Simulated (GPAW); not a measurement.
## A GW chain in GPAW: CsBr (Pm-3m)

How does a plane-wave GW calculation on CsBr (Pm-3m) run from the first input to the gap?

Main program and level: GPAW 26.7.0; LDA and many-body steps on it, plane waves.

The database entry behind the starting cell differs from later determinations by our own check (0.1 to 0.3 % short, probably kX units), so it need not match the best structure at ambient conditions.

## 1. Starting point

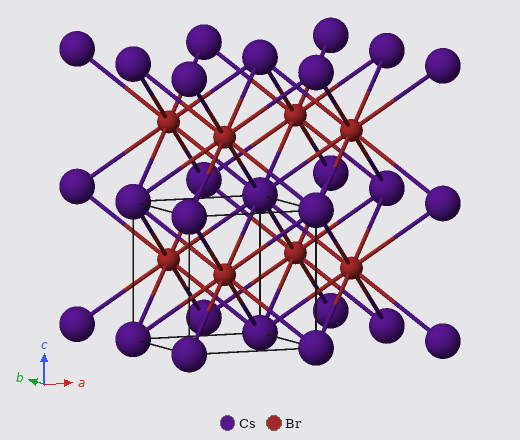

The starting structure, seen slightly off an axis (caesium purple, bromine red). 2×2×2 cells are drawn. Some periodic images of atoms are drawn too.

Coordinates:

```cif
data_structure
_symmetry_space_group_name_H-M 'Pm-3m'
_symmetry_Int_Tables_number 221
_cell_length_a 4.2860
_cell_length_b 4.2860
_cell_length_c 4.2860
_cell_angle_alpha 90.000
_cell_angle_beta 90.000
_cell_angle_gamma 90.000
_cell_volume 78.73
loop_
_atom_site_label
_atom_site_type_symbol
_atom_site_symmetry_multiplicity
_atom_site_Wyckoff_symbol
_atom_site_fract_x
_atom_site_fract_y
_atom_site_fract_z
_atom_site_occupancy
Cs1 Cs 1 a 0.00000 0.00000 0.00000 1
Br1 Br 1 b 0.50000 0.50000 0.50000 1
```

The cell and positions come from the Crystallography Open Database and are kept as given unless a step says otherwise. Spin-orbit coupling is left out unless a step names it.

## 2. Ground state

This step: GPAW 26.7.0; DFT, LDA, plane waves, PAW.

The ground-state density comes first.

Contents of run.py:

```python
import json
import numpy as np
from gpaw.mpi import world
from ase import Atoms
from gpaw import GPAW, PW, FermiDirac

atoms = Atoms(['Cs', 'Br'],
    cell=[[4.2860000000, 0.0000000000, 0.0000000000],
      [0.0000000000, 4.2860000000, 0.0000000000],
      [0.0000000000, 0.0000000000, 4.2860000000]],
    scaled_positions=[[0.0000000000, 0.0000000000, 0.0000000000],
      [0.5000000000, 0.5000000000, 0.5000000000]],
    pbc=(True, True, True))
calc = GPAW(mode=PW(450),
    xc='LDA',
    kpts={'size': (6, 6, 6), 'gamma': True},
    occupations=FermiDirac(0.001),
    nbands=-7,
    convergence={'density': 1e-6, 'bands': -3},
    maxiter=100,
    txt='gs.txt')
atoms.calc = calc
res = {'energy': atoms.get_potential_energy()}
kpts = calc.get_ibz_k_points()
res['kpts'] = kpts
res['eigenvalues'] = [calc.get_eigenvalues(kpt=k) for k in range(len(kpts))]
res['n_electrons'] = calc.get_number_of_electrons()
calc.write('gs.gpw')

if world.rank == 0:
    with open('result.json', 'w') as f:
        json.dump(res, f, default=lambda x: x.tolist())
```

The run is started by

```
> mpirun -n 4 gpaw python run.py
```

Numbers of over 12 decimals in the logs are rounded to 6 here.

The program printed:

```text
__  _  _
 | _ |_)|_||  |
 |__||  | ||/\| - 26.7.0

Input parameters:
  mode=PW(ecut=450.000000),
  convergence={'density': 1e-06, 'bands': -3},
  kpts=MonkhorstPack(size=(6, 6, 6), gamma=True),
  maxiter=100,
  nbands=-7,
  occupations=Occupations(name='fermi-dirac', width=0.001, fixmagmom=False),
  xc=XC(name='LDA')
  [... matrices ...]
Diagonalizing LCAO Hamiltonian
Converting LCAO to pw mode
    .----------.
   /|          |
  / |          |
 *  |          |
 |  |   Br     |
 |  .----------.
 | /          /
 |/          /
 Cs---------*

Atoms  # Å, Bohr magnetons
|   | symbol |        x |        y |        z |    initial magnetic moments |
| 0 |     Cs | 0.000000 | 0.000000 | 0.000000 | ( 0.0000,  0.0000,  0.0000) |
| 1 |     Br | 2.143000 | 2.143000 | 2.143000 | ( 0.0000,  0.0000,  0.0000) |

Unit cell  # Å
| periodic |        x |        y |        z |  lengths |    angles |
|      yes | 4.286000 | 0.000000 | 0.000000 | 4.286000 | 90.000000 |
|      yes | 0.000000 | 4.286000 | 0.000000 | 4.286000 | 90.000000 |
|      yes | 0.000000 | 0.000000 | 4.286000 | 4.286000 | 90.000000 |

Number of symmetries: 48
Symmetry operations  # r_c * U_cc + t_c -> r_c
|    | kind |            matrix            |
|  0 |  E   |  1, 0, 0,  0, 1, 0,  0, 0, 1 |
|  1 |  σ   |  1, 0, 0,  0, 1, 0,  0, 0,-1 |
|  2 |  σ   |  1, 0, 0,  0, 0, 1,  0, 1, 0 |
|  3 |  C4  |  1, 0, 0,  0, 0, 1,  0,-1, 0 |
|  4 |  C4  |  1, 0, 0,  0, 0,-1,  0, 1, 0 |
|  5 |  σ   |  1, 0, 0,  0, 0,-1,  0,-1, 0 |
|  6 |  σ   |  1, 0, 0,  0,-1, 0,  0, 0, 1 |
|  7 |  C2  |  1, 0, 0,  0,-1, 0,  0, 0,-1 |
|  8 |  σ   |  0, 1, 0,  1, 0, 0,  0, 0, 1 |
|  9 |  C2  |  0, 1, 0,  1, 0, 0,  0, 0,-1 |
| 10 |  C3  |  0, 1, 0,  0, 0, 1,  1, 0, 0 |
| 11 |  S6  |  0, 1, 0,  0, 0, 1, -1, 0, 0 |
| 12 |  S6  |  0, 1, 0,  0, 0,-1,  1, 0, 0 |
| 13 |  C3  |  0, 1, 0,  0, 0,-1, -1, 0, 0 |
| 14 |  C4  |  0, 1, 0, -1, 0, 0,  0, 0, 1 |
| 15 |  S4  |  0, 1, 0, -1, 0, 0,  0, 0,-1 |
| 16 |  C3  |  0, 0, 1,  1, 0, 0,  0, 1, 0 |
| 17 |  S6  |  0, 0, 1,  1, 0, 0,  0,-1, 0 |
| 18 |  σ   |  0, 0, 1,  0, 1, 0,  1, 0, 0 |
| 19 |  C4  |  0, 0, 1,  0, 1, 0, -1, 0, 0 |
| 20 |  C2  |  0, 0, 1,  0,-1, 0,  1, 0, 0 |
| 21 |  S4  |  0, 0, 1,  0,-1, 0, -1, 0, 0 |
| 22 |  S6  |  0, 0, 1, -1, 0, 0,  0, 1, 0 |
| 23 |  C3  |  0, 0, 1, -1, 0, 0,  0,-1, 0 |
| 24 |  S6  |  0, 0,-1,  1, 0, 0,  0, 1, 0 |
| 25 |  C3  |  0, 0,-1,  1, 0, 0,  0,-1, 0 |
| 26 |  C4  |  0, 0,-1,  0, 1, 0,  1, 0, 0 |
| 27 |  σ   |  0, 0,-1,  0, 1, 0, -1, 0, 0 |
| 28 |  S4  |  0, 0,-1,  0,-1, 0,  1, 0, 0 |
| 29 |  C2  |  0, 0,-1,  0,-1, 0, -1, 0, 0 |
| 30 |  C3  |  0, 0,-1, -1, 0, 0,  0, 1, 0 |
| 31 |  S6  |  0, 0,-1, -1, 0, 0,  0,-1, 0 |
| 32 |  C4  |  0,-1, 0,  1, 0, 0,  0, 0, 1 |
| 33 |  S4  |  0,-1, 0,  1, 0, 0,  0, 0,-1 |
| 34 |  S6  |  0,-1, 0,  0, 0, 1,  1, 0, 0 |
| 35 |  C3  |  0,-1, 0,  0, 0, 1, -1, 0, 0 |
| 36 |  C3  |  0,-1, 0,  0, 0,-1,  1, 0, 0 |
| 37 |  S6  |  0,-1, 0,  0, 0,-1, -1, 0, 0 |
| 38 |  σ   |  0,-1, 0, -1, 0, 0,  0, 0, 1 |
| 39 |  C2  |  0,-1, 0, -1, 0, 0,  0, 0,-1 |
| 40 |  σ   | -1, 0, 0,  0, 1, 0,  0, 0, 1 |
| 41 |  C2  | -1, 0, 0,  0, 1, 0,  0, 0,-1 |
| 42 |  C2  | -1, 0, 0,  0, 0, 1,  0, 1, 0 |
| 43 |  S4  | -1, 0, 0,  0, 0, 1,  0,-1, 0 |
| 44 |  S4  | -1, 0, 0,  0, 0,-1,  0, 1, 0 |
| 45 |  C2  | -1, 0, 0,  0, 0,-1,  0,-1, 0 |
| 46 |  C2  | -1, 0, 0,  0,-1, 0,  0, 0, 1 |
| 47 |  i   | -1, 0, 0,  0,-1, 0,  0, 0,-1 |

BZ-sampling:
  Number of BZ points: 216
  Number of IBZ points: 20

  Monkhorst-Pack size: [6, 6, 6]
  Monkhorst-Pack shift: [0.083333, 0.083333, 0.083333]

K-points  # in reciprocal-cell coordinates
|     |                                coordinates |     weight |
|   0 | (  0.00000000,   0.00000000,   0.00000000) | 0.00462963 |
|   1 | (  0.16666667,   0.00000000,   0.00000000) | 0.02777778 |
|   2 | (  0.16666667,   0.16666667,   0.00000000) | 0.05555556 |
|   3 | (  0.16666667,   0.16666667,   0.16666667) | 0.03703704 |
|   4 | (  0.33333333,   0.00000000,   0.00000000) | 0.02777778 |
|   5 | (  0.33333333,   0.16666667,   0.00000000) | 0.11111111 |
|   6 | (  0.33333333,   0.16666667,   0.16666667) | 0.11111111 |
|   7 | (  0.33333333,   0.33333333,   0.00000000) | 0.05555556 |
|   8 | (  0.33333333,   0.33333333,   0.16666667) | 0.11111111 |
|   9 | (  0.33333333,   0.33333333,   0.33333333) | 0.03703704 |
| ... |                                            |            |
|  19 | (  0.50000000,   0.50000000,   0.50000000) | 0.00462963 |

Plane wave coefficients: 1743
Cutoff: 450.000000 eV

Spin-components: 1 (collinear spins)
Bands:           15
Projectors:      10
Spin-degeneracy: 2
Datatype:        complex128

  Storage: CPU
  Wave functions: 8_366_400 bytes (2_091_600 per core)
  Projectors: 11_712_960 bytes (2_928_240 per core)
  [... matrices ...]
Parallelization:
  kpt:    4
  domain: 1
  band:   1

Density:
  Valence electrons: 16.0
  Components: 1
  Grid points: [21 21 21]
  Charge: 0.0  # |e|

Potential:
  Grid points: [21 21 21]

species:
  Cs:
    name:    Caesium
    Z:       55.0
    valence: 9
    core:    46
    charge:  0.0  # [|e|]
    compensation charges:
      type: gauss
      rc: 0.33  # [Å]
      lmax: 2
    cutoffs:
      filter: 2.06  # [Å]
      core: 2.51  # [Å]
    projectors
    | kind |    occ | energy [eV] | rcut [Å] |
    |   5s |  2.000 |     -26.872 |    1.164 |
    |   6s |  1.000 |      -2.224 |    1.164 |
    |   5p |  6.000 |     -13.611 |    1.058 |
    |    p |        |      13.601 |    1.058 |
    |    d |        |       0.000 |    1.058 |

    Using partial waves for Cs as LCAO basis

  Br:
    name:    Bromine
    Z:       35.0
    valence: 7
    core:    28
    charge:  0.0  # [|e|]
    compensation charges:
      type: gauss
      rc: 0.35  # [Å]
      lmax: 2
    cutoffs:
      filter: 1.98  # [Å]
      core: 2.38  # [Å]
    projectors
    | kind |    occ | energy [eV] | rcut [Å] |
    |   4s |  2.000 |     -20.306 |    1.111 |
    |   4p |  5.000 |      -8.003 |    1.111 |
    |    s |        |       6.906 |    1.111 |
    |    p |        |      19.208 |    1.111 |
    |    d |        |       0.000 |    1.111 |

    Using partial waves for Br as LCAO basis

Reference energy: -282446.809654  # eV

eigensolver:
  PPCG
  Converge bands: -3
  niter=2

density mixing:
  MSR1-Mixer
  Pratt-step length: 0.05
  Maximum mixing coefficient: 0.75
  Old densities: 10
  SVD Regularization: 0.005
  Good broyden scale: 1.0
  Trust region scale: 1.0
  Backstep threshold: 4.0
  History deletion threshold: 6.0
  Fourier metric: weight=20.0, sigma=0.015

occupation numbers:
  Fermi-Dirac:
    width: 0.0010  # eV

poisson solver:
  ecut: 3600.000000  # eV

xc functional:
  name: None

Initialization done in: 0.894 s

convergence criteria:
- Maximum integral of absolute [dens]ity change: 1e-06 electrons / valence electron
- Maximum [total energy] change in last 3 cyles: 0.0005 eV / valence electron
- Maximum integral of absolute [eigenst]ate change: 4e-08 eV^2 / valence electron
maximum number of iterations: 100

SCF iterations
|iter     |     time |      energy | eigst |  dens |
|iter:   1|  |   -7.065524 | +1.28 |       |
|iter:   2|  |   -7.006203 | +0.31 | -1.27 |
|iter:   3|  |   -6.733485 | -0.42 | -1.30 |
|iter:   4|  |   -6.725905 | -1.08 | -1.78 |
|iter:   5|  |   -6.725090 | -2.18 | -2.24 |
|iter:   6|  |   -6.725091c| -3.78 | -2.84 |
|iter:   7|  |   -6.725093c| -5.22 | -3.53 |
|iter:   8|  |   -6.725093c| -6.32 | -4.22 |
|iter:   9|  |   -6.725093c| -7.57c| -5.31 |
|iter:  10|  |   -6.725093c| -8.42c| -5.76 |
|iter:  11|  |   -6.725093c| -8.96c| -6.72c|

Converged in 11 steps
SCF loop duration: 1.332 s (0.121 s/step)
Energy contributions relative to reference atoms: (reference = -282446.809654)
  [... matrices ...]
Energy contributions:
  Kinetic:           5.027526
  Coulomb:          -4.782901
  Zero:             -0.070307
  External:          0.000000
  Xc:               -6.899411
  Entropy:          -0.000000
  Spinorbit:         0.000000
  ----------------------------
  Free energy:      -6.725093
  Extrapolated:     -6.725093

dipole moment: (-24.135737, -24.135737, -24.135737)  # |e|*Ang

Fermi level: 3.751
Eigenvalues  # (at kpt = [0.000, 0.000, 0.000])
| band index |      eig [eV] | occ [0-2] |
|          0 |       -17.798 |     2.000 |
|          1 |       -10.452 |     2.000 |
|          2 |        -4.348 |     2.000 |
|          3 |        -4.348 |     2.000 |
|          4 |        -4.348 |     2.000 |
|          5 |         1.970 |     2.000 |
|          6 |         1.970 |     2.000 |
|          7 |         1.970 |     2.000 |
|          8 |         6.106 |     0.000 |
|          9 |         6.659 |     0.000 |
|         10 |         6.659 |     0.000 |
|         11 |        11.044 |     0.000 |
|         12 |        11.044 |     0.000 |
|         13 |        11.044 |     0.000 |
|         14 |        13.984 |     0.000 |

Gap: 4.136 eV
Transition (v -> c):
  (s=0, k=0, n=7, [0.00, 0.00, 0.00]) -> (s=0, k=0, n=8, [0.00, 0.00, 0.00])
No difference between direct/indirect transitions
# Writing to gs.gpw (mode='')
  [... matrices ...]
```

The job ended after 3.7 s (4 MPI ranks of Intel Xeon 6975P-C (Granite Rapids), shared host; peak memory 0.57 GiB; 14 s of CPU time).

Numbers from this step:

- total energy: -6.725 eV
- gap: 4.136 eV
- k of the valence top: 0, 0, 0
- k of the conduction bottom: 0, 0, 0
- least direct gap: 4.136 eV

The gap is direct, at Γ.

## 3. Empty states on the mesh, 4×4×4 mesh, 371 bands

The sums over transitions need many empty states on a uniform mesh; this step solves for them.

Contents of run.py:

```python
import json
import numpy as np
from gpaw.mpi import world
from gpaw import GPAW

calc = GPAW('gs.gpw').fixed_density(kpts={'size': (4, 4, 4), 'gamma': True},
    parallel={'domain': 1, 'band': 1},
    txt='nscf.txt')
calc.diagonalize_full_hamiltonian(nbands=371)
calc.write('full.gpw', mode='all')
res = {}
kpts = calc.get_ibz_k_points()
res['kpts'] = kpts
res['eigenvalues'] = [calc.get_eigenvalues(kpt=k) for k in range(len(kpts))]
res['n_electrons'] = calc.get_number_of_electrons()

if world.rank == 0:
    with open('result.json', 'w') as f:
        json.dump(res, f, default=lambda x: x.tolist())
```

The run is started by

```
> mpirun -n 4 gpaw python run.py
```

The program printed:

```text
Diagonalizing LCAO Hamiltonian
Converting LCAO to pw mode
convergence criteria:
- Maximum integral of absolute [eigenst]ate change: 4e-08 eV^2 / valence electron
maximum number of iterations: 100

SCF iterations
|iter     |     time |      energy | eigst |  dens |
|iter:   1|  |             | +1.39 |       |
|iter:   2|  |             | +0.09 |       |
|iter:   3|  |             | -0.38 |       |
[...]
|iter:   7|  |             | -5.18 |       |
|iter:   8|  |             | -6.45 |       |
|iter:   9|  |             | -7.48c|       |
SCF steps: 9
  __  _  _
 | _ |_)|_||  |
 |__||  | ||/\| - 26.7.0

Input parameters:
  mode=PW(ecut=450.000000),
  convergence={'density': 1e-06, 'bands': -3},
  gpts=array([21, 21, 21]),
  kpts=MonkhorstPack(size=(4, 4, 4), gamma=True),
  maxiter=100,
  nbands=15,
  occupations=Occupations(name='fermi-dirac', width=0.001, fixmagmom=False),
  parallel={'domain': 1, 'band': 1},
  xc=XC(name='LDA')
Matrix size: 1743x1743
# Writing to full.gpw (mode='all')
  [... matrices ...]

timing:  # [seconds]
  Total: 7.214  # ━━━━━━━━━━━━━━━━━━━━━━━━━━━━━━━━━━━━━━━━━━━━━━━━━━━━━━━━━━━
```

Elapsed: 10 s, on 4 MPI ranks; peak memory 1.6 GiB.

This step gave:

| Item | Value |
| --- | --- |
| gap | 4.136 eV |
| k of the valence top | 0, 0, 0 |
| k of the conduction bottom | 0, 0, 0 |
| least direct gap | 4.136 eV |
| k points computed | 10 |
| lowest point of the top converged band, above the valence top | 153.0536 eV |

On this mesh the gap is 4.136 eV.

## 4. Screening and self-energy, 4×4×4 mesh, 168 bands, screening to 96 eV

G0W0 replaces the xc potential by the self-energy, built once from these orbitals. Only a window of levels is corrected, while the sums run over the empty bands that the input names.

This step: G0W0 on LDA, plane waves, PAW.

Contents of run.py:

```python
import json
import numpy as np
from gpaw.mpi import world
from gpaw.response.g0w0 import G0W0

gw = G0W0('full.gpw',
    filename='gw',
    kpts=[0],
    bands=(6, 10),
    ecut=96,
    nbands=168,
    integrate_gamma='WS',
    ppa=True)
gw.calculate()
res = {mode: {k: v for k, v in r.items() if k != 'sigma_eskwn'}
       for mode, r in gw.all_results.items()}

if world.rank == 0:
    with open('result.json', 'w') as f:
        json.dump(res, f, default=lambda x: x.tolist())
```

The run is started by

```
> mpirun -n 4 gpaw python run.py
```

The program printed:

```text
Using integrator: PointIntegrator
FrequencyGridDescriptor(from 0.000+0.000j to 0.000+27.211j eV, 2 points)
Nonperiodic BCs:  [False False False]
Using integrator: PointIntegrator
FrequencyGridDescriptor(from 0.000+0.000j to 0.000+27.211j eV, 2 points)
Nonperiodic BCs:  [False False False]
  ___  _ _ _
 |   || | | |
 | | || | | |
 |__ ||_____|
 |___|

BZ k-points: Symmetries present (total): 48

  [... matrices ...]
64 k-points: 4 x 4 x 4 Monkhorst-Pack grid + [1/8,1/8,1/8]
10 k-points in the irreducible part of the Brillouin zone
       k-points in crystal coordinates                weights
   0:     0.00000000    0.00000000    0.00000000          1/64
   1:     0.25000000    0.00000000    0.00000000          6/64
   2:     0.25000000    0.25000000    0.00000000         12/64
   3:     0.25000000    0.25000000    0.25000000          8/64
   4:     0.50000000    0.00000000    0.00000000          3/64
   5:     0.50000000    0.25000000    0.00000000         12/64
   6:     0.50000000    0.25000000    0.25000000         12/64
   7:     0.50000000    0.50000000    0.00000000          3/64
   8:     0.50000000    0.50000000    0.25000000          6/64
   9:     0.50000000    0.50000000    0.50000000          1/64

Distributing spins, k-points and bands (1 x 1 x 4) over 4 processes
Number of blocks: 1

Quasi particle states:
k-points (IBZ indices): [0]
Band range: (6, 10)
  [... matrices ...]
Computational parameters:
Plane wave cut-off: 96 eV
Number of bands: 168
Coulomb cutoff: None
Broadening: 0.1 eV

fxc modes: GW
Kernel: RPA
Using Godby-Needs plasmon-pole approximation:
  Fitting energy: i*E0, E0 = 1.000 Hartree
Summing all q:

Calculating screened Coulomb potential
No Coulomb truncation
FrequencyGridDescriptor(from 0.000+0.000j to 0.000+27.211j eV, 2 points)
Removing empty qpoint cache files...

Calculating chi0 body with:
    Ground state adapter containing:
    Number of spins: 1
    Number of kpoints: 64
    Number of irreducible kpoints: 10
    Number of completely occupied states: 8
    Number of partially occupied states: 8
    Occupied states memory: 1.130493 M / cpu

    Linear response parametrization:
    q_c: [0.0, 0.0, 0.0]
    Number of frequency points: 2
    Planewave cutoff: 96.0
    Number of bands: 168
    Number of planewaves: 171
    Broadening (eta): 1e-06
    comm.size: 4
    kncomm.size: 4
    blockcomm.size: 1

    Memory estimate of potentially large arrays:
        chi0_wGG: 0.892365 M / cpu
Integrating chi0 body.

Symmetries of q_c:
    Direct symmetries (Uq -> q): 48
    Indirect symmetries (TUq -> q): 0
In total 48 allowed symmetries.

  [... matrices ...]
10 groups of equivalent kpoints. 84.375% reduction.

Integral kind: response function
Integrating chi0 head and wings.

Symmetries of q_c:
    Direct symmetries (Uq -> q): 48
    Indirect symmetries (TUq -> q): 0
In total 48 allowed symmetries.

  [... matrices ...]
10 groups of equivalent kpoints. 84.375% reduction.

Integral kind: response function wings

Calculating chi0 body with:
    Ground state adapter containing:
    Number of spins: 1
    Number of kpoints: 64
    Number of irreducible kpoints: 10
    Number of completely occupied states: 8
    Number of partially occupied states: 8
    Occupied states memory: 1.130493 M / cpu

[... the further q-points ...]

Results:
f:      Occupation numbers
eps:     KS-eigenvalues [eV]
vxc:     KS vxc [eV]
exx:     Exact exchange [eV]
sigma:   Self-energies [eV]
dsigma:  Self-energy derivatives
Z:       Renormalization factors
qp:      QP-energies [eV]

k-point 0 (0): (0.000, 0.000, 0.000)                GW
band       f     eps     vxc     exx   sigma  dsigma       Z      qp
                                                                   GW
   6   1.000   1.970 -15.954 -19.451   1.950  -0.239   0.807   0.721
   7   1.000   1.970 -15.954 -19.451   1.950  -0.239   0.807   0.721
   8   0.000   6.106  -9.861  -5.364  -3.200  -0.164   0.859   7.220
   9   0.000   6.659  -8.452  -4.042  -3.214  -0.166   0.857   7.685
```

Run time: 25 s. Hardware: 4 MPI ranks; peak memory 1.2 GiB.

This step gave:

* G0W0 gap on the points computed: 6.500 eV
* least direct G0W0 gap on the computed points: 6.500 eV
* Z at the valence top: 0.8073
* Z at the conduction bottom: 0.8588
* starting gap on the mesh: 4.136 eV
* k of the valence top: 0, 0, 0
* k of the conduction bottom: 0, 0, 0

The gap on the mesh goes from 4.14 eV to 6.50 eV, a correction of +2.36 eV.

Limits: finite bands, cutoff and mesh; no spin-orbit coupling. v1 is the top filled band, c1 the lowest empty one. Levels before and after the correction, in eV, zero at the valence-band top of each column:

|  | conduction bottom | valence top |
| --- | --- | --- |
| Kohn-Sham | 4.14 | 0.00 |
| G0W0 | 6.50 | 0.00 |

|  | level | energy (eV) |
| --- | --- | --- |
| Kohn-Sham | Γ v2-v1 | 0.000 |
| Kohn-Sham | Γ c1 | 4.136 |
| Kohn-Sham | Γ c2 | 4.689 |
| G0W0 | Γ v2-v1 | 0.000 |
| G0W0 | Γ c1 | 6.500 |
| G0W0 | Γ c2 | 6.964 |

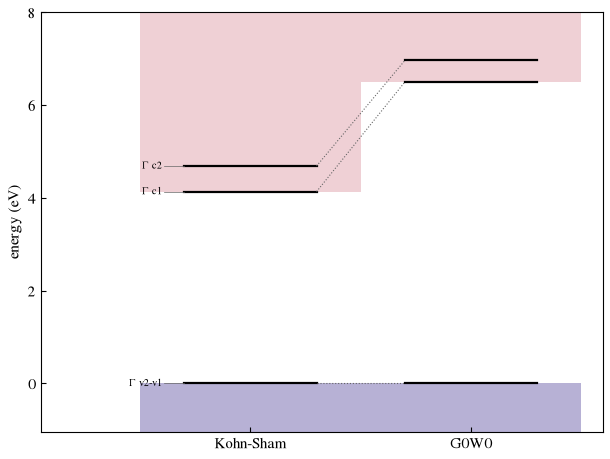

Levels before and after the correction. Shaded: valence and conduction bands.

## 5. Where the time went

Times are wall times on 4 MPI ranks of Intel Xeon 6975P-C (Granite Rapids), shared host, good to a factor of about two.

| step | time | share | memory (GiB) |
| --- | --- | --- | --- |
| ground state | 3.7 s | 9 % | 0.57 |
| empty states on the mesh | 10 s | 26 % | 1.6 |
| screening and self-energy | 25 s | 64 % | 1.2 |

## 6. What came out

| Item | Value |
| --- | --- |
| LDA gap | 4.14 eV, direct |
| G0W0 gap on the mesh | 6.50 eV |
| GW settings | 4×4×4 mesh, 168 bands, screening to 96 eV, Godby-Needs plasmon pole |
| known limits | not at the basis limit; no spin-orbit coupling |

In words: G0W0 moves the gap on the mesh from 4.14 eV to 6.50 eV (+2.36 eV), with Z of 0.81 and 0.86 at the edges. Only 1 of the mesh's irreducible points was corrected, so a valley elsewhere could overtake. The dearest step here is «screening and self-energy». Bands and cutoff are finite, so the gap is not at the basis limit. The miss can reach some tenths of an eV and take either sign; the mesh is an error of its own. These stock PAW sets were not made for GW; the filled d or f shell of Br lies in the frozen core, which bears on start and correction. In the G0W0 run levels were corrected at 1 k point alone, so a gap called «on the mesh» is the least over those, and an edge elsewhere would be missed. The many-body steps are scalar-relativistic: spin-orbit coupling is not in them.

[Paths, hosts, dates, memory and timing lines, banners, echoed tables and standing remarks are left out of the program output.]

[Logs are printed without paths, hosts, clocks, repeated set-up lines and the standing remarks that a program may print on its own settings, such as how far it seeks lower states.]

[Runs of the session that timed out or met a known fault of the program may be left out.]

[Hosts, paths, dates, database ids (printed as entryN), source tags and the programs' standing remarks are cut or masked in the printed files.]
